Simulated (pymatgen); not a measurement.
# Simulated neutron powder pattern of PtS₂

PtS₂ is trigonal, space group P3̄m1 (No. 164). The neutron powder pattern was calculated from the crystal structure from 5° to 90° for neutrons of 2.0775 Å (kinematic theory, the nuclei alone scatter, B factors of 1.1 to 1.4 Å²). Lines under 2 % of the strongest are left out.

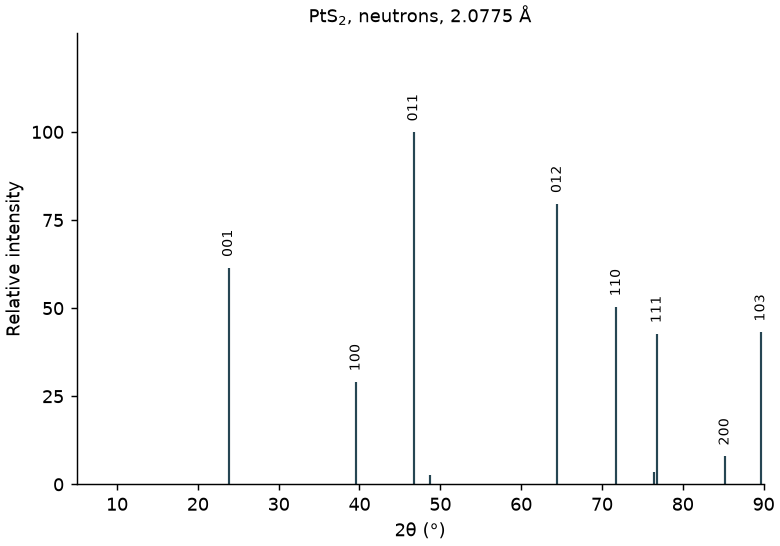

**What d belongs to the highest line, at 2θ = 46.70°?** d = λ / (2 sin θ) = 2.0775 / (2 × sin 23.350°) = 2.621 Å; the planes are (011).

**Where would the line at 89.67° stand with neutrons of 1.54 Å?** The spacing stays at 1.473 Å, so sin θ = 1.54 / (2 × 1.473) = 0.5227 and 2θ = 63.0°.

**(110) stands at 71.80° and (001) at 23.79°. What are a and c of this trigonal cell?** (110) gives a = d√(4(h² + hk + k²)/3) = 1.772 × 2.000 = 3.54 Å; (001) gives c = d = 5.039 Å.

**How many lines reach a fifth of the strongest?** Seven: at 23.8°, 39.6°, 46.7°, 64.5°, 71.8°, 76.9° and 89.7°.

The run (pymatgen, neutron powder pattern, PtS2) took 2.6 s on 1 thread of Arm Neoverse N1, shared host.
